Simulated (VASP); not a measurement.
Below: the spin moment in the PAW sphere of Fe, space group Im-3m.

Method: SCAN, spin-polarised from a ferromagnetic start; plane waves and PAW (Fe) (VASP 6.6.1). Settings: PAW datasets (Fe), PAW release PBE 64, 6×6×6 k-mesh, ENCUT 300 eV, ISMEAR 1, SIGMA 0.2 eV. The run is spin-polarised, with a total moment of 70.47 μB a cell.

The database entry behind the starting cell differs from later determinations by our own check (an axis about 0.7 % long against later determinations), so it need not match the best structure at ambient conditions.

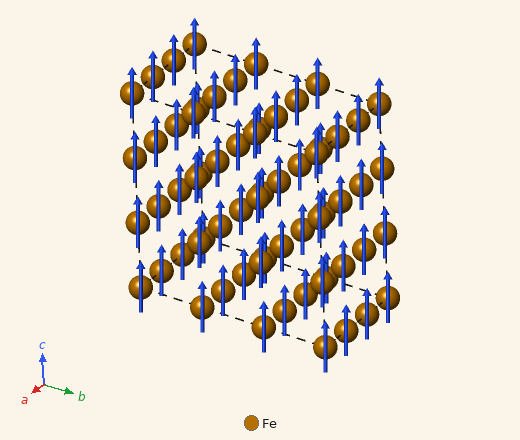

Spin moment in the PAW sphere as arrows, the longest 2.62 μB. Up and down stand for the sign. Arrows give size and sign along the axis of quantisation, drawn up and down the page. Some periodic images of atoms are drawn too.

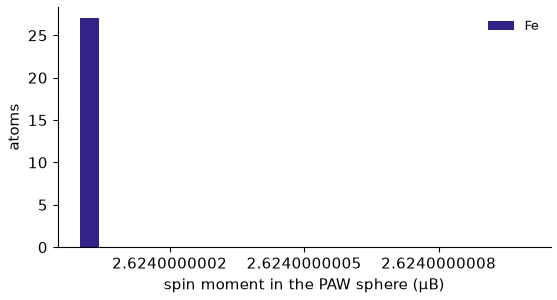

Spin moment in the PAW sphere as a stacked histogram.

Read off the main features.

The site moments add up to 70.85 μB, near the cell's 70.47 μB; the space between the atoms is polarised against them. Of the spin moment in the PAW sphere by atom, the largest in size is 2.62 μB, on Fe1.

Wall times in the study that this comes from, which may hold more runs than are used here (VASP, SCAN, spin-polarised), all on 4 MPI ranks of Intel Xeon 6975P-C (Granite Rapids), shared host:

| run | formula | atoms | k-mesh | cutoff | wall time |
| --- | --- | --- | --- | --- | --- |
| cell relaxation | Fe | 1 | 16×16×16 | 350 eV | 41 s |
| SCF | Fe | 27 | 6×6×6 | 300 eV | 4.6 min |
| cell relaxation | Co | 2 | 12×12×7 | 300 eV | 82 s |
| relaxation of atoms | Fe26Co | 27 | 6×6×6 | 300 eV | 12 min |

[Hosts, paths, dates, database ids (printed as entryN), source tags and the programs' standing remarks are cut or masked in the printed files.]

[Runs that stopped without an error message from VASP are left out.]

[In band tables of VASP the shares of atoms and orbitals are scaled to a sum of 1 inside the atoms' spheres.]
